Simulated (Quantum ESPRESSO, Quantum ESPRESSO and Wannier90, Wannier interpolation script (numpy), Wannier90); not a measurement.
# FePt: cost and accuracy of the Hall conductivities

Aim: repeat the whole chain for FePt with tighter settings, and see what each step buys.

Method: PBE, plane waves, spinors with spin–orbit coupling; Wannier interpolation, in Quantum ESPRESSO and Wannier90.

**What experiment says.** Anomalous Hall conductivity: 1267 S/cm in size; the part that does not scale with the conductivity (intrinsic and side jump) in epitaxial L1₀ films, from K. M. Seemann et al., arXiv:0811.1258 (2008).

## 1. The structure

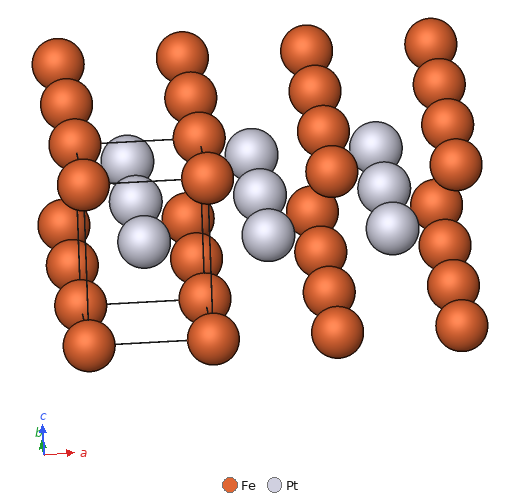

The cell as given, slightly off an axis (iron orange, platinum light grey). 3×3×1 cells are drawn. Some periodic images of atoms are drawn too.

Coordinates:

```cif
data_structure
_symmetry_space_group_name_H-M 'P 1'
_symmetry_Int_Tables_number 1
_cell_length_a 2.7235
_cell_length_b 2.7235
_cell_length_c 3.7200
_cell_angle_alpha 90.000
_cell_angle_beta 90.000
_cell_angle_gamma 90.000
_cell_volume 27.59
loop_
_atom_site_label
_atom_site_type_symbol
_atom_site_fract_x
_atom_site_fract_y
_atom_site_fract_z
_atom_site_occupancy
Fe1 Fe 0.00000 0.00000 0.00000 1
Pt2 Pt 0.50000 0.50000 0.50000 1
```

The cell is taken from the Crystallography Open Database. 

## 2. Self-consistent run, Quantum ESPRESSO

Without spin–orbit coupling the anomalous Hall conductivity of a collinear magnet vanishes, so the run uses two-component states. It also sets the energy scale for the windows of the Wannier step. With the coupling on, the direction of the moments lowers the symmetry and decides which components may be finite.

Starting order: parallel moments, majority spin along (0.00, 0.00, 1.00).

The input, scf.in:

```
&control
  calculation = 'scf', prefix = 'w', outdir = './tmp', pseudo_dir = './pseudo'
/
&system
  ibrav = 0, nat = 2, ntyp = 2
  ecutwfc = 68
  occupations = 'smearing', smearing = 'fd', degauss = 0.003675
  nbnd = 55
  noncolin = .true., lspinorb = .true.
  starting_magnetization(1) = 0.262, angle1(1) = 0.0000, angle2(1) = 0.0000
/
&electrons
  conv_thr = 1e-09, mixing_beta = 0.4, mixing_mode = 'plain', electron_maxstep = 100
/
CELL_PARAMETERS angstrom
 2.72350000 0.00000000 0.00000000
 0.00000000 2.72350000 0.00000000
 0.00000000 0.00000000 3.72000000
ATOMIC_SPECIES
 Fe 1.0 Fe.upf
 Pt 1.0 Pt.upf
ATOMIC_POSITIONS crystal
 Fe 0.00000000 0.00000000 0.00000000
 Pt 0.50000000 0.50000000 0.50000000
K_POINTS automatic
 6 6 5 0 0 0
```

Run with:

```console
$ OMP_NUM_THREADS=1 mpirun -n 8 pw.x -nk 8 -in scf.in > scf.out
```

Output:

```text
[excerpt: banner, timings and solver notes left out]
Program PWSCF v.7.5 starts
     bravais-lattice index     =            0
     lattice parameter (alat)  =       5.1467  a.u.
     unit-cell volume          =     186.2063 (a.u.)^3
     number of atoms/cell      =            2
     number of atomic types    =            2
     number of electrons       =        34.00
     number of Kohn-Sham states=           55
[...]
Called by *egterg:
     Called by h_psi:
                                        0.00s GPU  (     206 calls)
     General routines
     Parallel routines
=------------------------------------------------------------------------------=
   JOB DONE.
=------------------------------------------------------------------------------=
=------------------------------------------------------------------------------=
   JOB DONE.
=------------------------------------------------------------------------------=
[key lines of the parts left out:]
total magnetization       =    -0.00     0.00     3.37 Bohr mag/cell
!    total energy              =    -512.27789923 Ry
the Fermi energy is    20.7868 ev
convergence has been achieved in  13 iterations
```

It took 17 s on 8 MPI ranks of Arm Neoverse V2, shared host.

Numbers from this step:

```
Fermi energy           : 20.79 eV
magnetization          : 0, 0, 3.37 μB
absolute magnetization : 3.55 μB
```

The run ends ferromagnetic, in the typed pattern.

## 3. Non-self-consistent run

This interface needs every point of a uniform mesh, without symmetry, and many empty states for the outer window.

The input, nscf.in:

```
&control
  calculation = 'nscf', prefix = 'w', outdir = './tmp', pseudo_dir = './pseudo', verbosity = 'low'
/
&system
  ibrav = 0, nat = 2, ntyp = 2
  ecutwfc = 68
  occupations = 'smearing', smearing = 'fd', degauss = 0.003675
  nbnd = 90
  noncolin = .true., lspinorb = .true.
  starting_magnetization(1) = 0.262, angle1(1) = 0.0000, angle2(1) = 0.0000
  nosym = .true., noinv = .true.
/
&electrons
  conv_thr = 1e-09, mixing_beta = 0.4, mixing_mode = 'plain', electron_maxstep = 100, diago_full_acc = .true.
/
CELL_PARAMETERS angstrom
 2.72350000 0.00000000 0.00000000
 0.00000000 2.72350000 0.00000000
 0.00000000 0.00000000 3.72000000
ATOMIC_SPECIES
 Fe 1.0 Fe.upf
 Pt 1.0 Pt.upf
ATOMIC_POSITIONS crystal
 Fe 0.00000000 0.00000000 0.00000000
 Pt 0.50000000 0.50000000 0.50000000
K_POINTS crystal
48
 0.0000000000 0.0000000000 0.0000000000 0.02083333
 0.0000000000 0.0000000000 0.3333333333 0.02083333
 0.0000000000 0.0000000000 0.6666666667 0.02083333
 ... (the rest of the uniform mesh)
```

Run with:

```console
$ OMP_NUM_THREADS=1 mpirun -n 8 pw.x -nk 8 -in nscf.in > nscf.out
```

Output:

```text
[excerpt: banner, timings and solver notes left out]
[banner, memory and clock lines left out]
     bravais-lattice index     =            0
     lattice parameter (alat)  =       5.1467  a.u.
     unit-cell volume          =     186.2063 (a.u.)^3
     number of atoms/cell      =            2
     number of atomic types    =            2
     number of electrons       =        34.00
     number of Kohn-Sham states=           90
     kinetic-energy cutoff     =      68.0000  Ry
     charge density cutoff     =     272.0000  Ry
[...]
45.2172  45.5851  45.8760  46.0191  49.0567  49.0677  49.3904  49.7465
    51.7901  51.9777  53.1978  53.5872  54.2167  54.5335  55.3378  55.5014
    56.1729  56.6441  58.6650  58.9226  59.2687  59.4666  61.9595  62.0273
    62.3171  62.3983  64.4311  64.6403  64.6809  65.2232  65.7118  66.0571
    68.0141  68.4309
     the Fermi energy is    20.9363 ev
     (compare with:    20.7868 eV, computed in scf)
     XML data file, pseudopotentials, collected wavefunctions
                                        0.00s GPU  (     197 calls)
                                        0.00s GPU  (     197 calls)
```

Run time: 31 s. Hardware: 8 MPI ranks; 4.1 min of CPU time.

## 4. Overlaps, projections and spin matrices

Overlaps between neighbouring points give spreads and the position operator; the spin matrices serve the spin current.

The input, pw2wan.in:

```
&inputpp
  outdir = './tmp', prefix = 'w', seedname = 'w'
  write_mmn = .true., write_amn = .true., write_spn = .true., spn_formatted = .true.
/
```

Run with:

```console
$ OMP_NUM_THREADS=1 mpirun -n 8 pw2wannier90.x -in pw2wan.in > pw2wannier90.out
```

Output:

```text
[excerpt: banner, timings and solver notes left out]
[banner, memory and clock lines left out]
     Reading nscf_save data
     ./tmp/w.save/
     IMPORTANT: XC functional enforced from input :
     Exchange-correlation= PBE
                           (   1   4   3   4   0   0   0)
     Any further DFT definition will be discarded
     Please, verify this is what you really want
     Reading collected, re-writing distributed wavefunctions
      Spin CASE ( non-collinear )
  Wannier mode is: standalone
  -----------------
  *** Reading nnkp
  -----------------
[...]
0.000000    0.000000    0.000000  1  1  1    1.000000
[... cut ...]
  *** Compute  A projections
  Number of local k points =       48
  AMN calculated
  ---------------
  *** Compute  M
  ---------------
  Number of local k points =       48
  MMN calculated
  ------------------
  *** Compute  Spin
  ------------------
  Number of local k points =       48
  SPIN calculated
  *** Orbital terms are not computed
  *** SHC terms are not computed
  ----------------
  *** Write bands
  ----------------
  *** Plot info is not printed
  *** Parity info is not printed
  ------------
  *** Stop pp
  ------------
     Internal routines:
     Internal routines:
```

Run time: 7.7 s. Hardware: 8 MPI ranks; 60 s of CPU time.

## 5. Wannier90

The subspace is chosen for smoothness across the zone with the frozen states kept; with no localisation steps the functions are the projections of the trial orbitals on that subspace.

The input, w.win:

```
num_wann = 36
num_bands = 74
exclude_bands = 1-16
dis_win_max = 65.86
dis_froz_max = 22.79
dis_num_iter = 40
dis_conv_tol = 1e-7
dis_mix_ratio = 0.8
num_iter = 0
conv_tol = 1e-6
conv_window = 4
num_print_cycles = 50
guiding_centres = true
spinors = true
spn_formatted = true
write_u_matrices = true
begin projections
f=0.000000,0.000000,0.000000:s;p;d
f=0.500000,0.500000,0.500000:s;p;d
end projections
begin unit_cell_cart
ang
 2.72350000 0.00000000 0.00000000
 0.00000000 2.72350000 0.00000000
 0.00000000 0.00000000 3.72000000
end unit_cell_cart
begin atoms_frac
Fe 0.00000000 0.00000000 0.00000000
Pt 0.50000000 0.50000000 0.50000000
end atoms_frac
mp_grid = 4 4 3
begin kpoints
 0.0000000000 0.0000000000 0.0000000000
 0.0000000000 0.0000000000 0.3333333333
 0.0000000000 0.0000000000 0.6666666667
 ... (the rest of the uniform mesh)
end kpoints
```

Run with:

```console
$ OMP_NUM_THREADS=1 mpirun -n 8 wannier90.x w > wannier90.out
```

Output:

```text
[excerpt: banners, tables of k-points and intermediate centres left out]
                                    SYSTEM
                                    ------
                              Lattice Vectors (Ang)
                    a_1     2.723500   0.000000   0.000000
                    a_2     0.000000   2.723500   0.000000
                    a_3     0.000000   0.000000   3.720000
                   Unit Cell Volume:      27.59292  (Ang^3)
                        Reciprocal-Space Vectors (Ang^-1)
                    b_1     2.307026   0.000000   0.000000
[...]
 All done: wannier90 exiting
```

Wannier90's subspace iteration was stopped at its cap, which is common practice; the check of the interpolation is the first test of the model.

Read from the output:

```yaml
gauge_invariant_spread: 23.01 Å²
diagonal_spread: 5.10e-4 Å²
off_diagonal_spread: 17.24 Å²
total_spread: 40.25 Å²
```

Interpolated by postw90 (geninterp) along a path through the zone, the model misses the run's bands near the Fermi energy by 35 meV r.m.s. (328 meV at most).

## 6. Interpolation on dense meshes

Now the model is summed over the zone. Several meshes show the convergence; the finer ones use the symmetry of the state to skip equivalent points.

A script takes Wannier90's subspace and gauge as they are, with no iterations of its own, and reads the exact spin matrices. Pairs of states closer than 0.02 eV are damped in the spin and orbital sums (the key broadening serves the optics alone). Meshes are rounded to multiples of the Wannier mesh, and the results are averaged over the point group, which imposes its zeros and equalities. Vectors are given as (σ_yz, σ_zx, σ_xy). The axis is that of the majority spin, which the programs print as a positive magnetization (up less down electrons); the magnetic moment of electrons points against their spin, so papers that count along it give the other sign.

The input, berry.in:

```
seed = w
model = wannier90
reduce_mesh = true
fermi_energy = 20.78677
temperature = 300
threads = 8
electrons = 18
moments = -0.000 0.000 3.046  -0.000 0.000 0.394
meshes = 36 36 27  76 76 57  116 116 87
outer_window = 10.86 65.86
frozen_window = 10.86 22.79
broadening = 0.05
plane = -0.5 -0.0 -0.5  1 0 0  0 0 1
plane_points = 61
node_window = 0.2
node_mesh = 14
```

Run with:

```console
$ python berry.py berry.in
```

Output:

```text
Wannier interpolation of Berry-phase quantities

 bands 74, functions 36, k-points 48 (4 4 3), neighbours 6
 states in the outer window: 68 to 73; frozen: 20 to 24
 subspace: Omega_I = 23.0106 A^2 [...]; least singular value of the projections 1.56e-01; [...]; share on the trial orbitals 0.9892
 total spread 40.2533 A^2
   n      centre (A)                     spread (A^2)
   1    0.0000    0.0000    0.0000     1.4736
   2    0.0000    0.0000    0.0000     1.5121
   3    0.0000    0.0000    0.0000     1.4915
   4    0.0000    0.0000    0.0000     1.6007
   5    0.0000    0.0000    0.0000     1.4750
   6    0.0000    0.0000    0.0000     1.5163
[...]
sums are averaged over 16 operations of the point group (8 with time reversal)
 Fermi level of the model for 18 electrons at 300 K: 20.7699 eV (-17 meV from the typed one)
 model ready after 6 s

 anomalous Hall conductivity at the Fermi level (S/cm)
   mesh            T = 0: yz          zx          xy    |  T: yz          zx          xy       seconds   points summed
   36   36   27          0.0         0.0      -855.0  |         0.0         0.0      -909.2      11.1     34992
   76   76   57          0.0         0.0      -864.1  |         0.0         0.0      -879.1       9.7     26400
  116  116   87          0.0         0.0      -858.6  |         0.0         0.0      -882.2      30.5     86400
 mesh 36 36 27: spin Hall z:xy x:yz y:zx     323.3     911.4     211.2; orbital    1499.6    1161.0    1157.5; Nernst   0.000   0.000  -0.116
 mesh 76 76 57: spin Hall z:xy x:yz y:zx     358.9     876.1     213.2; orbital    1503.9    1134.7    1148.8; Nernst   0.000   0.000  -0.447
 mesh 116 116 87: spin Hall z:xy x:yz y:zx     357.3     900.1     215.9; orbital    1502.4    1129.7    1154.3; Nernst   0.000   0.000  -0.407
 largest part removed by the averaging on the shifted mesh 36 36 27 (noise of model and mesh): ahc 6, shc 109, ohc 34

 at the Fermi level, T = 300 K: states below 18.000, density of states 1.289 /eV a cell
 anomalous Nernst conductivity yz zx xy (A/(m K)):     0.000     0.000    -0.407
 plasma energies xx yy zz (eV):    6.502    6.502    5.824
 spin moment of the model (muB):    0.000    0.000    3.340
 orbital moment about the atoms (muB):   0.0000   0.0000   0.1448
 spin Hall conductivity ((hbar/e) S/cm); rows current, columns field
   x         0.0        0.0        0.0
             0.0        0.0      900.1
             0.0     -215.9        0.0
   y         0.0        0.0     -900.1
             0.0        0.0        0.0
           215.9        0.0        0.0
   z         0.0      357.3        0.0
          -357.3        0.0        0.0
             0.0        0.0        0.0
 orbital (atom-centred) Hall conductivity ((hbar/e) S/cm); rows current, columns field
   x         0.0        0.0        0.0
             0.0        0.0     1129.7
             0.0    -1154.3        0.0
   y         0.0        0.0    -1129.7
             0.0        0.0        0.0
          1154.3        0.0        0.0
   z         0.0     1502.4        0.0
         -1502.4        0.0        0.0
             0.0        0.0        0.0
[...]
curvature map on 61 x 61 points: largest |Omega| x y z (A^2)       21.9        0.0       60.2

 touching points of neighbouring bands within 0.2 eV: 11 found (3 s; the search isn't exhaustive)
    k (fractional)              lower band  E-EF (eV)  Chern number
  -0.2575  -0.2575  -0.1361       18       0.185 line or unresolved
   0.4150   0.4150   0.3309       16      -0.188 line or unresolved
   0.2575   0.2575  -0.1361       18       0.185 line or unresolved
   0.2575   0.2575   0.1361       18       0.185 line or unresolved
  -0.4150  -0.4150   0.3309       16      -0.188 line or unresolved
  -0.2575  -0.2575   0.1361       18       0.185 line or unresolved
  -0.2575   0.2575  -0.1361       18       0.185 line or unresolved
   0.2575  -0.2575  -0.1361       18       0.185 line or unresolved
  -0.2575   0.2575   0.1361       18       0.185 line or unresolved
   0.2575  -0.2575   0.1361       18       0.185 line or unresolved
  -0.4150  -0.4150  -0.3309       16      -0.188 line or unresolved

 done after 64 s
```

Run time: 64 s. Hardware: 8 threads; peak memory 0.32 GiB; 7.1 min of CPU time.

The model follows the run's bands within 1.5 eV of the Fermi energy to 35 meV r.m.s. and 328 meV at worst, inside the 50 and 400 meV that were set as limits.

On the meshes from coarse to fine the Hall conductivity along the spin axis at 300 K reads -909, -879 and -882 S/cm. The last step changes it by under 1 %, so at the Fermi energy the sum has settled for this model.

On the meshes from coarse to fine the spin Hall component z:xy at 300 K reads 323, 359 and 357 (hbar/e) S/cm. The last step changes it by under 1 %, so at the Fermi energy the sum has settled for this model.

T = 300 K, mesh [116, 116, 87]. The anomalous Hall conductivity, xy by shift of the Fermi energy, zero at the neutral filling:

```
shift of the Fermi energy (eV)  anomalous Hall conductivity, xy (S/cm)
                          -1.4                                   -1219
                          -1.2                                   -1261
                          -1.0                                   -1694
                          -0.8                                   -1931
                          -0.6                                   -2175
                          -0.4                                   -1238
                          -0.2                                   -1024
                           0.0                                    -882
                           0.2                                    -754
                           0.4                                    -555
                           0.6                                    85.4
                           0.8                                   -84.8
                           1.0                                   -51.9
                           1.2                                    1275
                           1.4                                    1118
```

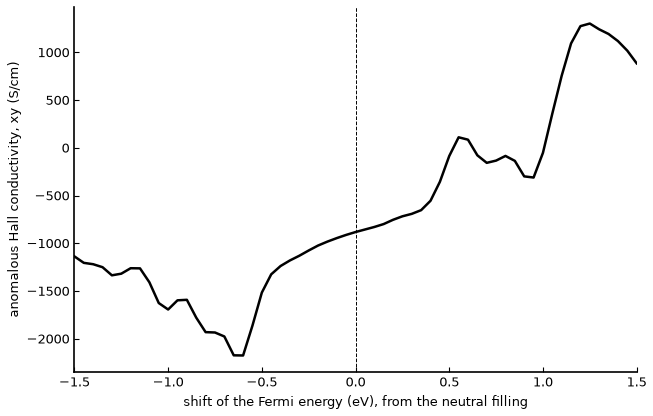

Anomalous Hall conductivity, xy against shift of the Fermi energy.

T = 300 K, mesh [116, 116, 87]. Table of spin Hall conductivity, z:xy by shift of the Fermi energy, zero at the neutral filling:

```
shift of the Fermi energy (eV)  spin Hall conductivity, z:xy ((hbar/e) S/cm)
                          -1.4                                           766
                          -1.2                                           763
                          -1.0                                           618
                          -0.8                                           523
                          -0.6                                           846
                          -0.4                                           636
                          -0.2                                           430
                           0.0                                           357
                           0.2                                           332
                           0.4                                           350
                           0.6                                           484
                           0.8                                           491
                           1.0                                           577
                           1.2                                           629
                           1.4                                           648
```

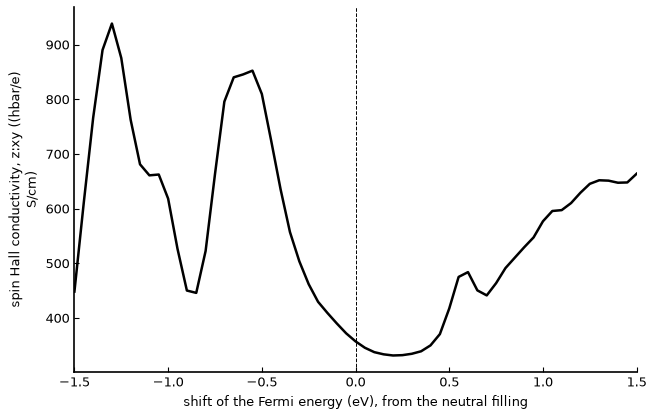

Spin Hall conductivity, z:xy, plotted against shift of the Fermi energy.

## 7. SCF on spinors, Quantum ESPRESSO

The chain is run anew with the cutoff, the self-consistent mesh, the Wannier mesh and the top of the frozen window raised together, so their effects aren't told apart.

Starting order: parallel moments, majority spin along (0.00, 0.00, 1.00).

Changes to scf.in since step 2:

```diff
@@ -5,3 +5,3 @@
   ibrav = 0, nat = 2, ntyp = 2
-  ecutwfc = 68
+  ecutwfc = 77
   occupations = 'smearing', smearing = 'fd', degauss = 0.003675
@@ -25,2 +25,2 @@
 K_POINTS automatic
- 6 6 5 0 0 0
+ 8 8 6 0 0 0
```

Run with:

```console
$ OMP_NUM_THREADS=1 mpirun -n 8 pw.x -nk 8 -in scf.in > scf.out
```

Output:

```text
[excerpt: banner, timings and solver notes left out]
[banner, memory and clock lines left out]
     bravais-lattice index     =            0
     lattice parameter (alat)  =       5.1467  a.u.
     unit-cell volume          =     186.2063 (a.u.)^3
     number of atoms/cell      =            2
     number of atomic types    =            2
     number of electrons       =        34.00
[...]
xc contribution           =     -83.31219138 Ry
     ewald contribution        =    -368.97601571 Ry
     total magnetization       =     0.00    -0.00     3.36 Bohr mag/cell
     absolute magnetization    =     3.54 Bohr mag/cell
     convergence has been achieved in  12 iterations
     XML data file, charge density, pseudopotentials, collected wavefunctions
                                        0.00s GPU  (     353 calls)
                                        0.00s GPU  (     353 calls)
[key lines of the parts left out:]
!    total energy              =    -512.30973995 Ry
the Fermi energy is    20.6895 ev
```

Run time: 33 s. Hardware: 8 MPI ranks.

Read from the output:

* Fermi energy: 20.69 eV
* magnetization: 0, 0, 3.36 μB
* absolute magnetization: 3.54 μB

The run ends ferromagnetic, in the typed pattern.

Against the run before, the free energy moves by -217 meV an atom.

[end of part 1 of 3]

[Logs and program files are shortened in this print: banners, set-up blocks, solver, clock and traceback lines can be left out without a mark of their own.]

[Logs are printed without paths, hosts, clocks, repeated set-up lines and the standing remarks that a program may print on its own settings, such as how far it seeks lower states.]

[Hosts, paths, dates, database ids (printed as entryN), source tags and the programs' standing remarks are cut or masked in the printed files.]

[Where a cell is said to come from a database of computed structures, the database is the Materials Project.]

[Lattice constants of own cells that a recipe calls measured were typed without a cited source.]
